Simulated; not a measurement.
# Geometry relaxation, with input and output: H₂O

- system: H₂O
- method: RKS PBE0-D4/def2-TZVP

Figures and captions count atoms from 1; the log counts them from 0 in places.

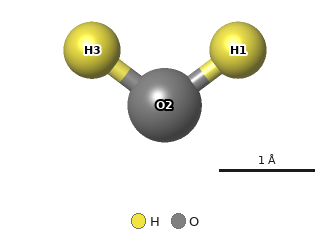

Fig. 1: The input geometry (ball-and-stick view, seen on its broad side; atoms are numbered from 1 in the order of the input). Bond lengths as drawn: H–O 0.96 to 0.97 Å.

Input
```yaml
crystal:
  periodic: [false, false, false]
  atoms:
    - {symbol: H, position_ang: [1.484960, -0.850042, 0.230439]}
    - {symbol: O, position_ang: [1.197535, -0.618521, -0.662441]}
    - {symbol: H, position_ang: [1.860456, -0.011327, -1.002256]}
basis:
  gaussian: {orbitals: def2-TZVP}
hamiltonian: {xc: pbe0, dispersion: d4}
relax: {f_tol: 0.005, max_steps: 200}
```

Launch command:
```bash
dft run in.yaml --threads 8 --pin off --events-out ev --progress --plain --max-ram 19148MiB
```

Log
```
Functional definition: PBE0
  name "PBE0"
  cite "Adamo & Barone, J. Chem. Phys. 110, 6158 (1999) doi:10.1063/1.478522"
  cite "Perdew, Burke & Ernzerhof, Phys. Rev. Lett. 77, 3865 (1996) doi:10.1103/PhysRevLett.77.3865"
  parent pbe
  parameter a = 0.25
  parameter kappa = 0.804
  parameter beta = 0.06672455060314922
  exchange = (1 - a)*pbe_x(kappa = kappa, mu = beta*pi^2/3) + a*exact_x
  correlation = pbe_c(beta = beta)
239 factors; their error is unknown
mean field evaluation 1: about -2074.4232 eV, gradient 5.0e1 eV
mean field evaluation 2: about -2069.5721 eV, gradient 7.3e1 eV
mean field evaluation 4: about -2078.3277 eV, gradient 1.7e-1 eV
mean field evaluation 8: about -2078.3312 eV, gradient 2.6e-1 eV
mean field -2078.33130889 eV, -76.3772668580 hartree, gradient 1.4e-5 eV, S^2 0.000000; 0 other end points of the search recorded, 0 dependent functions left out
the calculation of the forces begins
reference -2078.33132295 eV, -76.3772673749 hartree; 5, 5 occupied and 38, 38 virtual orbitals, 239 factors
relax step   1: F+E_penalty+E_count = -2078.33557234 eV  Δ(F+E_penalty+E_count) = +0.000e0 eV  max|allowed force component| = 3.434e-1 eV/Å  Δτ_max = 0.0000 Å  (23 SCF iters, accepted)
these checks for a lower state are left out or cut short: starts, cluster_reference, orbital_swaps, neighbouring_geometries, increment
239 factors; their error is unknown
mean field evaluation 16: about -2078.3290 eV, gradient 4.8e-1 eV
mean field -2078.33293974 eV, -76.3773267907 hartree, gradient 1.2e-5 eV, S^2 0.000000; 0 other end points of the search recorded, 0 dependent functions left out
the calculation of the forces begins
reference -2078.33295374 eV, -76.3773273054 hartree; 5, 5 occupied and 38, 38 virtual orbitals, 239 factors
relax step   2: F+E_penalty+E_count = -2078.33719529 eV  Δ(F+E_penalty+E_count) = -1.623e-3 eV  max|allowed force component| = 6.986e-2 eV/Å  Δτ_max = 0.0055 Å  (27 SCF iters, accepted)
these checks for a lower state are left out or cut short: starts, cluster_reference, orbital_swaps, neighbouring_geometries, increment
239 factors; their error is unknown
mean field -2078.33306739 eV, -76.3773314817 hartree, gradient 1.2e-5 eV, S^2 0.000000; 0 other end points of the search recorded, 0 dependent functions left out
the calculation of the forces begins
reference -2078.33308138 eV, -76.3773319960 hartree; 5, 5 occupied and 38, 38 virtual orbitals, 239 factors
relax step   3: F+E_penalty+E_count = -2078.33732185 eV  Δ(F+E_penalty+E_count) = -1.266e-4 eV  max|allowed force component| = 1.796e-2 eV/Å  Δτ_max = 0.0021 Å  (27 SCF iters, accepted)
these checks for a lower state are left out or cut short: starts, cluster_reference, orbital_swaps, neighbouring_geometries, increment
239 factors; their error is unknown
mean field evaluation 32: about -2078.3295 eV, gradient 2.6e-1 eV
mean field -2078.33307679 eV, -76.3773318273 hartree, gradient 1.2e-5 eV, S^2 0.000000; 0 other end points of the search recorded, 0 dependent functions left out
the calculation of the forces begins
reference -2078.33309080 eV, -76.3773323420 hartree; 5, 5 occupied and 38, 38 virtual orbitals, 239 factors
relax step   4: F+E_penalty+E_count = -2078.33733263 eV  Δ(F+E_penalty+E_count) = -1.077e-5 eV  max|allowed force component| = 2.248e-4 eV/Å  Δτ_max = 0.0006 Å  (27 SCF iters, accepted)
```

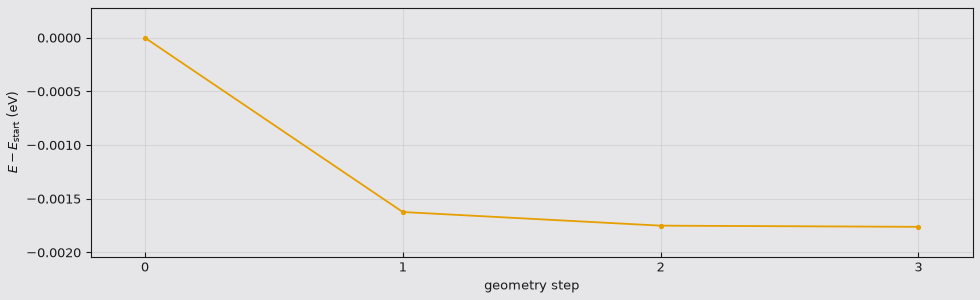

Fig. 2: Progress of the relaxation, step by step (the first geometry is step 0 here and step 1 in the log). The energy falls by 0.002 eV in 3 geometry steps. Largest force component: 0.34 eV/Å at the start, 0.00022 eV/Å at the end. H1 moves most after the best rigid fit: 0.008 Å. Largest moves by element: H 0.008 Å, O 0.003 Å. Among the contacts that change: H1–O2 0.966 → 0.960 Å. (Atoms are counted from 1 in the order of the input.)

```
239 factors; their error is unknown
mean field -2078.33307679 eV, -76.3773318273 hartree, gradient 1.2e-5 eV, S^2 0.000000; 1 other end points of the search recorded, 0 dependent functions left out
the calculation of the forces begins
reference -2078.33309080 eV, -76.3773323420 hartree; 5, 5 occupied and 38, 38 virtual orbitals, 239 factors
Total energy: -2078.33734663 eV, -76.3774887410 hartree
Atom 0 at     1.487156    -0.845537     0.224070 Å, force    -0.000058    -0.000085     0.000096 eV/Å
Atom 1 at     1.195553    -0.620111    -0.661899 Å, force     0.000225     0.000179    -0.000059 eV/Å
Atom 2 at     1.860242    -0.014242    -0.996430 Å, force    -0.000166    -0.000095    -0.000036 eV/Å
Dipole moment:     0.352609     0.140279     0.203330 e Å
```

Trajectory as extended XYZ (Å, eV, eV/Å), 4 frames, from step=1 to step=4
```
3
Properties=species:S:1:pos:R:3:forces:R:3 step=1 energy=-2078.33557
H     1.4850   -0.8500    0.2304   -0.0494   0.1302  -0.3434
O     1.1975   -0.6185   -0.6624    0.0784  -0.0644   0.2462
H     1.8605   -0.0113   -1.0023   -0.0290  -0.0657   0.0972
3
Properties=species:S:1:pos:R:3:forces:R:3 step=2 energy=-2078.33720
H     1.4861   -0.8471    0.2259    0.0028   0.0351  -0.0699
O     1.1968   -0.6194   -0.6615   -0.0088  -0.0244   0.0388
H     1.8601   -0.0133   -0.9986    0.0061  -0.0107   0.0311
3
Properties=species:S:1:pos:R:3:forces:R:3 step=3 energy=-2078.33732
H     1.4868   -0.8459    0.2243    0.0102   0.0027   0.0088
O     1.1961   -0.6199   -0.6616   -0.0180  -0.0051  -0.0147
H     1.8601   -0.0141   -0.9970    0.0077   0.0024   0.0059
3
Properties=species:S:1:pos:R:3:forces:R:3 step=4 energy=-2078.33733
H     1.4872   -0.8455    0.2241   -0.0001  -0.0001   0.0001
O     1.1956   -0.6201   -0.6619    0.0002   0.0002  -0.0001
H     1.8602   -0.0142   -0.9964   -0.0002  -0.0001   0.0000
```

Summary

| quantity | value |
| --- | --- |
| outcome | converged |
| total energy | −2078.3373 eV |
| mean-field energy | −2078.3331 eV |
| dispersion energy | −0.0043 eV |
| SCF solution under orbital rotations | stable |
| largest force (length of the vector) at the end | under 0.001 eV/Å |
| dipole moment | 2.07 D |
| hardware | 8 threads of Intel Xeon, 31 GiB of memory available, shared host |
| peak memory | 0.47 GiB |

Timing: the PBE0-D4/def2-TZVP relaxation behind this (3 atoms in its input) needed 0.3 s on 8 threads of Intel Xeon 6975P-C. The machine was shared, and the program was a development build.
